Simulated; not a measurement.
**C$_{2}$H$_{6}$FSc: molecular dynamics**

The run: molecular dynamics of C$_{2}$H$_{6}$FSc, SMILES [CH3][Sc]([CH3])[F]. Method and program: RKS r2SCAN-d4/def2-SVP.

The geometry comes from this level: PBE0-D4/def2-TZVP. Figures and captions count atoms from 1; the log counts them from 0 in places.

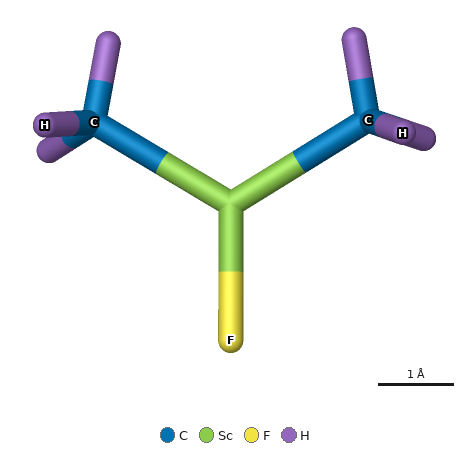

The starting structure (stick view, seen at a tilt). Sticks mark near contacts.

## Input file
```yaml
crystal:
  periodic: [false, false, false]
  atoms:
    - {symbol: C, position_ang: [-0.812161, 1.598955, -0.600493]}
    - {symbol: Sc, position_ang: [-0.431156, -0.547233, -0.478252]}
    - {symbol: C, position_ang: [1.078530, -1.238738, 0.939177]}
    - {symbol: F, position_ang: [-1.297483, -1.731226, -1.597694]}
    - {symbol: H, position_ang: [-0.605362, 2.005128, -1.599659]}
    - {symbol: H, position_ang: [-0.188016, 2.157229, 0.109391]}
    - {symbol: H, position_ang: [-1.857187, 1.856354, -0.381533]}
    - {symbol: H, position_ang: [0.737170, -2.074695, 1.563227]}
    - {symbol: H, position_ang: [1.390373, -0.432684, 1.616176]}
    - {symbol: H, position_ang: [1.985302, -1.593102, 0.429650]}
basis:
  gaussian: {orbitals: def2-SVP}
hamiltonian: {xc: {name: r2SCAN}, dispersion: d4}
md: {timestep: 1 fs, n_steps: 20, ensemble: nvt_langevin, temperature: 1000, initial_velocities: maxwell_boltzmann, friction: 0.01, seed: 282}
```

Launched with:
```bash
dft run in.yaml --threads 4 --pin off --events-out ev --progress --plain --max-ram 10444MiB
```

## Output
```
Functional definition: r2SCAN
  name "r2SCAN"
  cite "Furness, Kaplan, Ning, Perdew & Sun, J. Phys. Chem. Lett. 11, 8208 (2020) doi:10.1021/acs.jpclett.0c02405"
  cite "Furness, Kaplan, Ning, Perdew & Sun, J. Phys. Chem. Lett. 11, 9248 (2020) doi:10.1021/acs.jpclett.0c03077"
  parent r2scan
  parameter k0 = 0.174
  parameter k1 = 0.065
  parameter a1 = 4.9479
  exchange = r2scan_x(k0 = k0, k1 = k1, a1 = a1)
  correlation = r2scan_c
1194 factors; their error is unknown
mean field evaluation 1: about -25564.4769 eV, gradient 8.3e1 eV
mean field evaluation 2: about -25351.0442 eV, gradient 3.4e2 eV
mean field evaluation 4: about -25578.6429 eV, gradient 3.5e1 eV
mean field evaluation 8: about -25580.8940 eV, gradient 1.5e-1 eV
mean field evaluation 16: about -25580.8577 eV, gradient 1.5e-4 eV
mean field -25580.85766018 eV, -940.0791796836 hartree, gradient 7.2e-6 eV, S^2 0.000000; 0 other end points of the search recorded, 0 dependent functions left out
the calculation of the forces begins
reference -25580.85770515 eV, -940.0791813363 hartree; 24, 24 occupied and 79, 79 virtual orbitals, 1194 factors
md step     0: t =     0.00 fs  T =   900.0 K  F+E_penalty+E_count = -25580.89371058 eV  E_kin = 1.163340 eV  (29 SCF iters)
these checks for a lower state are left out or cut short: starts, cluster_reference, orbital_swaps, neighbouring_geometries, increment
1194 factors; their error is unknown
mean field -25580.78314158 eV, -940.0764411754 hartree, gradient 2.5e-5 eV, S^2 0.000000; 0 other end points of the search recorded, 0 dependent functions left out
[... from here on the field's lines of each further geometry are left out, up to the last ...]
md step     1: t =     1.00 fs  T =   807.1 K  F+E_penalty+E_count = -25580.81920849 eV  E_kin = 1.043243 eV  (32 SCF iters, 3 dispersion substeps)
md step     2: t =     2.00 fs  T =   648.3 K  F+E_penalty+E_count = -25580.62249943 eV  E_kin = 0.837946 eV  (31 SCF iters, 3 dispersion substeps)
md step     3: t =     3.00 fs  T =   603.2 K  F+E_penalty+E_count = -25580.46257416 eV  E_kin = 0.779644 eV  (31 SCF iters, 3 dispersion substeps)
md step     4: t =     4.00 fs  T =   628.8 K  F+E_penalty+E_count = -25580.44375002 eV  E_kin = 0.812784 eV  (31 SCF iters, 3 dispersion substeps)
md step     5: t =     5.00 fs  T =   744.9 K  F+E_penalty+E_count = -25580.56583732 eV  E_kin = 0.962890 eV  (31 SCF iters, 3 dispersion substeps)
md step     6: t =     6.00 fs  T =   861.7 K  F+E_penalty+E_count = -25580.72007376 eV  E_kin = 1.113889 eV  (32 SCF iters, 3 dispersion substeps)
md step     7: t =     7.00 fs  T =   952.8 K  F+E_penalty+E_count = -25580.74408630 eV  E_kin = 1.231624 eV  (31 SCF iters, 3 dispersion substeps)
md step     8: t =     8.00 fs  T =   855.2 K  F+E_penalty+E_count = -25580.53381611 eV  E_kin = 1.105493 eV  (31 SCF iters, 3 dispersion substeps)
md step     9: t =     9.00 fs  T =   665.6 K  F+E_penalty+E_count = -25580.34774442 eV  E_kin = 0.860335 eV  (32 SCF iters, 3 dispersion substeps)
md step    10: t =    10.00 fs  T =   778.6 K  F+E_penalty+E_count = -25580.49355850 eV  E_kin = 1.006454 eV  (32 SCF iters, 3 dispersion substeps)
md step    11: t =    11.00 fs  T =   884.6 K  F+E_penalty+E_count = -25580.70556422 eV  E_kin = 1.143426 eV  (31 SCF iters, 3 dispersion substeps)
md step    12: t =    12.00 fs  T =   931.3 K  F+E_penalty+E_count = -25580.70956252 eV  E_kin = 1.203813 eV  (31 SCF iters, 3 dispersion substeps)
md step    13: t =    13.00 fs  T =   809.0 K  F+E_penalty+E_count = -25580.54194277 eV  E_kin = 1.045661 eV  (32 SCF iters, 3 dispersion substeps)
md step    14: t =    14.00 fs  T =   582.2 K  F+E_penalty+E_count = -25580.37596954 eV  E_kin = 0.752569 eV  (31 SCF iters, 3 dispersion substeps)
md step    15: t =    15.00 fs  T =   621.0 K  F+E_penalty+E_count = -25580.32030573 eV  E_kin = 0.802645 eV  (31 SCF iters, 3 dispersion substeps)
md step    16: t =    16.00 fs  T =   604.5 K  F+E_penalty+E_count = -25580.37856301 eV  E_kin = 0.781357 eV  (31 SCF iters, 3 dispersion substeps)
md step    17: t =    17.00 fs  T =   812.8 K  F+E_penalty+E_count = -25580.51558628 eV  E_kin = 1.050666 eV  (31 SCF iters, 3 dispersion substeps)
md step    18: t =    18.00 fs  T =   888.2 K  F+E_penalty+E_count = -25580.59115601 eV  E_kin = 1.148074 eV  (32 SCF iters, 3 dispersion substeps)
md step    19: t =    19.00 fs  T =   903.7 K  F+E_penalty+E_count = -25580.51873003 eV  E_kin = 1.168158 eV  (31 SCF iters, 3 dispersion substeps)
the calculation of the forces begins
reference -25580.38016545 eV, -940.0616320758 hartree; 24, 24 occupied and 79, 79 virtual orbitals, 1194 factors
1194 factors; their error is unknown
mean field evaluation 192: about -25580.4162 eV, gradient 1.1e-1 eV
mean field -25580.38012004 eV, -940.0616304071 hartree, gradient 2.9e-5 eV, S^2 0.000000; 1 other end points of the search recorded, 0 dependent functions left out
the calculation of the forces begins
reference -25580.38016545 eV, -940.0616320758 hartree; 24, 24 occupied and 79, 79 virtual orbitals, 1194 factors
md step    20: t =    20.00 fs  T =   825.1 K  F+E_penalty+E_count = -25580.41574508 eV  E_kin = 1.066540 eV  (32 SCF iters, 3 dispersion substeps)
```

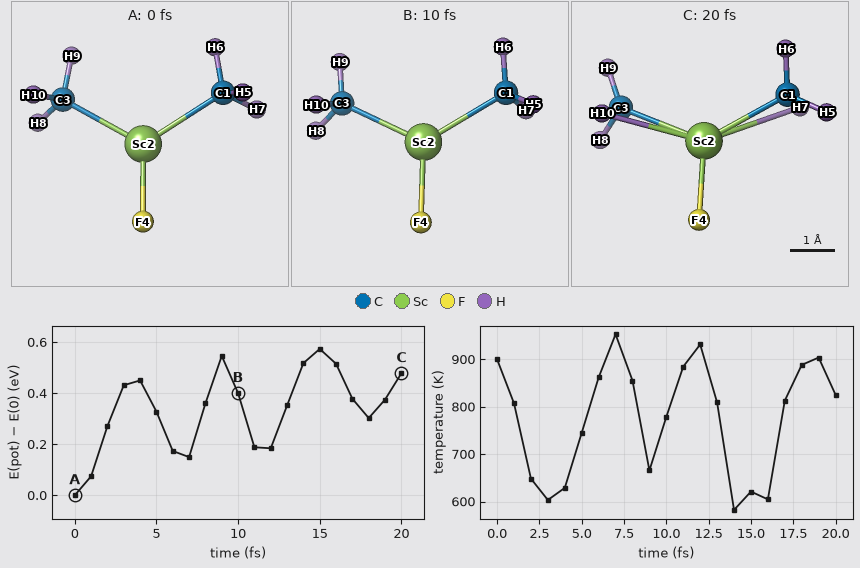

Frames of the molecular dynamics (ball-and-stick, seen at a tilt) above the curves, on which the letters mark them. The trajectory kept here has 21 frames over 20 fs. The temperature starts at 900 K, ranges from 582 to 953 K and averages 786 K over the second half. The potential energy ends 0.478 eV above its first value. After an unweighted best fit of the last frame on the first, the root-mean-square displacement is 0.39 Å, and H5 has moved furthest (0.65 Å).

```
Total energy: -25580.41579049 eV, -940.0629412719 hartree
Atom 0 at    -1.008312     1.616740    -0.581237 Å, force    -1.293393    -1.193826    -0.868722 eV/Å
Atom 1 at    -0.381753    -0.484530    -0.521273 Å, force    -0.368712    -0.360938    -0.271163 eV/Å
Atom 2 at     1.115671    -1.354006     0.783262 Å, force    -3.898780    -0.591860    -0.072723 eV/Å
Atom 3 at    -1.328135    -1.816201    -1.389456 Å, force     0.221632     0.488448     0.232982 eV/Å
Atom 4 at    -1.672208     2.006551    -1.381636 Å, force     0.474411    -0.098815    -0.284351 eV/Å
Atom 5 at    -0.248721     2.341682    -0.371213 Å, force     0.600386     0.885061     0.575222 eV/Å
Atom 6 at    -1.780834     1.534085     0.209378 Å, force     0.294916     0.218056     0.718253 eV/Å
Atom 7 at     0.705248    -2.265550     1.268695 Å, force     0.016050     0.096730    -0.171692 eV/Å
Atom 8 at     1.785138    -0.943335     1.423111 Å, force     2.289189     1.806001     2.538140 eV/Å
Atom 9 at     1.685120    -1.683270    -0.017535 Å, force     1.664302    -1.248858    -2.395946 eV/Å
Dipole moment:     0.185215     0.133907    -0.017422 e Å
```

## Trajectory as extended XYZ (Å, eV, eV/Å), 10 of the 21 frames kept, from step=0 to step=20
```
10
Properties=species:S:1:pos:R:3:forces:R:3 step=0 time_fs=0.0 energy=-25580.89371 temperature=900.0
C    -0.8122    1.5990   -0.6005    0.0634  -0.3567   0.0195
Sc   -0.4312   -0.5472   -0.4783   -0.1592  -0.2133  -0.1975
C     1.0785   -1.2387    0.9392   -0.2581   0.1115  -0.2296
F    -1.2975   -1.7312   -1.5977    0.1775   0.2395   0.2233
H    -0.6054    2.0051   -1.5997    0.0511   0.1131  -0.2864
H    -0.1880    2.1572    0.1094    0.1794   0.1539   0.2024
H    -1.8572    1.8564   -0.3815   -0.2983   0.0707   0.0543
H     0.7372   -2.0747    1.5632   -0.0951  -0.2452   0.1722
H     1.3904   -0.4327    1.6162    0.0875   0.2322   0.1871
H     1.9853   -1.5931    0.4296    0.2517  -0.1056  -0.1455
10
Properties=species:S:1:pos:R:3:forces:R:3 step=2 time_fs=2.0 energy=-25580.62250 temperature=648.3
C    -0.8283    1.6097   -0.5952   -1.3817  -0.2901   1.5431
Sc   -0.4230   -0.5389   -0.4806   -0.3296  -0.3594  -0.3801
C     1.0785   -1.2414    0.9207    2.0368   0.4252   0.5197
F    -1.3075   -1.7493   -1.5825    0.3222   0.4760   0.4002
H    -0.6972    1.9747   -1.6013    0.0307   0.4952  -0.8600
H    -0.1936    2.2022    0.1001   -0.0864  -0.0639  -0.2053
H    -1.9315    1.8182   -0.2822    1.4405  -0.2257  -0.5257
H     0.7531   -2.1124    1.5377    0.0515   0.2251  -0.0887
H     1.4343   -0.3967    1.6856   -0.5020  -1.5656  -1.4570
H     2.0397   -1.6533    0.3458   -1.5821   0.8832   1.0539
10
Properties=species:S:1:pos:R:3:forces:R:3 step=4 time_fs=4.0 energy=-25580.44375 temperature=628.8
C    -0.8447    1.6174   -0.5901   -1.2905   0.1381   1.7338
Sc   -0.4158   -0.5315   -0.4841   -0.4305  -0.4720  -0.4859
C     1.0830   -1.2479    0.9027    2.3963   0.3817   0.5973
F    -1.3169   -1.7648   -1.5644    0.4164   0.6420   0.5027
H    -0.7861    1.9638   -1.6288   -0.0955   0.3704  -0.1821
H    -0.1987    2.2572    0.0951   -0.4985  -0.4744  -0.7568
H    -1.9602    1.7690   -0.1982    1.8776  -0.1760  -0.8599
H     0.7864   -2.1453    1.4952   -0.0543   0.2900   0.0088
H     1.4694   -0.4089    1.6953   -0.6345  -1.8520  -1.7722
H     2.0317   -1.6854    0.2900   -1.6864   1.1522   1.2143
10
Properties=species:S:1:pos:R:3:forces:R:3 step=7 time_fs=7.0 energy=-25580.74409 temperature=952.8
C    -0.8805    1.6262   -0.5819    0.5752   0.0288   0.1761
Sc   -0.4053   -0.5206   -0.4887   -0.5796  -0.6753  -0.6268
C     1.1022   -1.2631    0.8741   -0.9649  -0.2247   0.4248
F    -1.3289   -1.7870   -1.5379    0.5548   0.8723   0.6365
H    -0.9370    1.9492   -1.6612   -0.0567   0.0972   0.8008
H    -0.2254    2.3132    0.0408   -0.4163  -0.4798  -0.7581
H    -1.8858    1.6874   -0.1167   -0.1469   0.1402  -0.2552
H     0.8191   -2.1788    1.4233   -0.3916   0.0599   0.2560
H     1.5049   -0.5552    1.6032    0.2458   0.2528   0.1773
H     1.9017   -1.6708    0.2846    1.1802  -0.0714  -0.8313
10
Properties=species:S:1:pos:R:3:forces:R:3 step=9 time_fs=9.0 energy=-25580.34774 temperature=665.6
C    -0.9066    1.6332   -0.5772    1.7427  -0.9346  -1.6330
Sc   -0.3984   -0.5133   -0.4917   -0.6697  -0.7322  -0.7012
C     1.1125   -1.2767    0.8556   -4.2672  -1.0852  -0.0029
F    -1.3353   -1.7966   -1.5185    0.6156   0.9650   0.6832
H    -1.0542    1.9581   -1.6412    0.0352   0.0460   0.6216
H    -0.2508    2.3097   -0.0352    0.4167   0.4187   0.0802
H    -1.8302    1.6435   -0.0841   -2.2357   0.2050   0.9421
H     0.8247   -2.1960    1.3908   -0.4549  -0.0559   0.2080
H     1.5368   -0.6657    1.5451    1.5827   2.4300   2.4970
H     1.8363   -1.6506    0.2594    3.2347  -1.2568  -2.6949
10
Properties=species:S:1:pos:R:3:forces:R:3 step=11 time_fs=11.0 energy=-25580.70556 temperature=884.6
C    -0.9241    1.6374   -0.5738    0.0326  -1.6199  -1.6033
Sc   -0.3914   -0.5058   -0.4957   -0.7667  -0.7684  -0.8117
C     1.1079   -1.2918    0.8395   -0.5958  -1.0393  -0.2120
F    -1.3402   -1.8046   -1.5023    0.6742   1.0581   0.7326
H    -1.1745    1.9893   -1.5984    0.0821   0.0005   0.2373
H    -0.2539    2.3135   -0.1083    0.9025   1.0838   0.7400
H    -1.8542    1.5927   -0.0334   -1.0213   0.2228   0.6749
H     0.8111   -2.2188    1.3836   -0.2098   0.1857  -0.1446
H     1.6267   -0.7059    1.5695    0.5563   0.8968   0.7364
H     1.8765   -1.6783    0.1527    0.3458  -0.0200  -0.3497
10
Properties=species:S:1:pos:R:3:forces:R:3 step=13 time_fs=13.0 energy=-25580.54194 temperature=809.0
C    -0.9360    1.6344   -0.5755   -1.1261  -0.9444  -0.2292
Sc   -0.3857   -0.4994   -0.4987   -0.8338  -0.7631  -0.8892
C     1.1012   -1.3095    0.8218    2.5848  -0.2192   0.6035
F    -1.3394   -1.8106   -1.4850    0.6840   1.0894   0.7348
H    -1.3131    2.0175   -1.5493    0.2506  -0.0539   0.1237
H    -0.2171    2.3464   -0.1577   -0.1166   0.2615   0.3565
H    -1.9057    1.5386    0.0370    1.0384   0.4103  -0.1778
H     0.7854   -2.2400    1.3740    0.0977   0.4099  -0.4067
H     1.7427   -0.7125    1.6146   -1.1551  -0.8057  -1.4111
H     1.9257   -1.7035    0.0401   -1.4240   0.6152   1.2955
10
Properties=species:S:1:pos:R:3:forces:R:3 step=16 time_fs=16.0 energy=-25580.37856 temperature=604.5
C    -0.9579    1.6265   -0.5797   -0.7008   0.3626   0.4190
Sc   -0.3823   -0.4916   -0.5054   -0.7151  -0.6840  -0.7232
C     1.1029   -1.3323    0.8028    2.6859   0.3727   0.3387
F    -1.3360   -1.8147   -1.4488    0.5607   0.9516   0.5902
H    -1.4976    2.0104   -1.4928    0.7273  -0.1090   0.3458
H    -0.1472    2.3956   -0.2211   -1.7260  -1.0872  -0.2545
H    -1.9093    1.4966    0.1209    1.7651   0.5516  -0.4240
H     0.7647   -2.2469    1.3315    0.0216  -0.0602  -0.1999
H     1.8219   -0.7965    1.5715   -1.3684  -0.6625  -1.2997
H     1.8746   -1.7020   -0.0265   -1.2503   0.3644   1.2076
10
Properties=species:S:1:pos:R:3:forces:R:3 step=18 time_fs=18.0 energy=-25580.59116 temperature=888.2
C    -0.9810    1.6216   -0.5799   -0.5220   0.2474  -0.0241
Sc   -0.3815   -0.4878   -0.5130   -0.5595  -0.5561  -0.4990
C     1.1113   -1.3434    0.7919   -0.4306  -0.1992   0.0942
F    -1.3325   -1.8150   -1.4203    0.4065   0.7450   0.4204
H    -1.5948    2.0076   -1.4408    0.7837  -0.1148   0.1400
H    -0.1631    2.3842   -0.2906   -1.4270  -0.8176  -0.0074
H    -1.8586    1.5034    0.1615    1.2326   0.4479   0.0046
H     0.7443   -2.2585    1.3056   -0.0060   0.0378  -0.2519
H     1.8025   -0.8844    1.4842    0.2893   0.6489   0.5903
H     1.7773   -1.6860   -0.0135    0.2329  -0.4394  -0.4671
10
Properties=species:S:1:pos:R:3:forces:R:3 step=20 time_fs=20.0 energy=-25580.41574 temperature=825.1
C    -1.0083    1.6167   -0.5812   -1.2934  -1.1938  -0.8687
Sc   -0.3818   -0.4845   -0.5213   -0.3687  -0.3609  -0.2712
C     1.1157   -1.3540    0.7833   -3.8988  -0.5919  -0.0727
F    -1.3281   -1.8162   -1.3895    0.2216   0.4884   0.2330
H    -1.6722    2.0066   -1.3816    0.4744  -0.0988  -0.2844
H    -0.2487    2.3417   -0.3712    0.6004   0.8851   0.5752
H    -1.7808    1.5341    0.2094    0.2949   0.2181   0.7183
H     0.7052   -2.2656    1.2687    0.0160   0.0967  -0.1717
H     1.7851   -0.9433    1.4231    2.2892   1.8060   2.5381
H     1.6851   -1.6833   -0.0175    1.6643  -1.2489  -2.3959
```

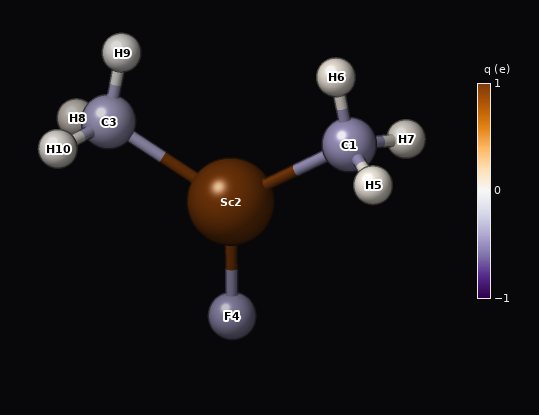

Mulliken charges, as the colour of each atom (ball-and-stick view, seen at a tilt; atoms are numbered from 1 in the order of the input). By element: C −0.45 to −0.39, Sc +0.99, F −0.42 and H +0.02 to +0.06 e.

## Results in brief

- outcome: finished
- mean temperature over the second half: 786 K
- trajectory: 20 steps, 20 fs
- ensemble: nvt_langevin
- temperature in the input: 1000 K
- time step: 1 fs
- potential energy (last step): −25580.4158 eV
- mean-field energy (last step): −25580.3802 eV
- dispersion energy (last step): −0.0356 eV
- SCF solution under orbital rotations (last step): stable
- largest force (length of the vector) (last step): 3.944 eV/Å
- dipole moment (last step): 1.10 D
- hardware: 4 threads of Arm Neoverse V2, 23 GiB of memory available, shared host
- wall time: 36 s (CPU time 2.3 min)
- peak memory: 0.18 GiB

## Notes

So short a trajectory is not equilibrated. The logged temperature at the start can lie below the typed one, since it is counted over all degrees of freedom.
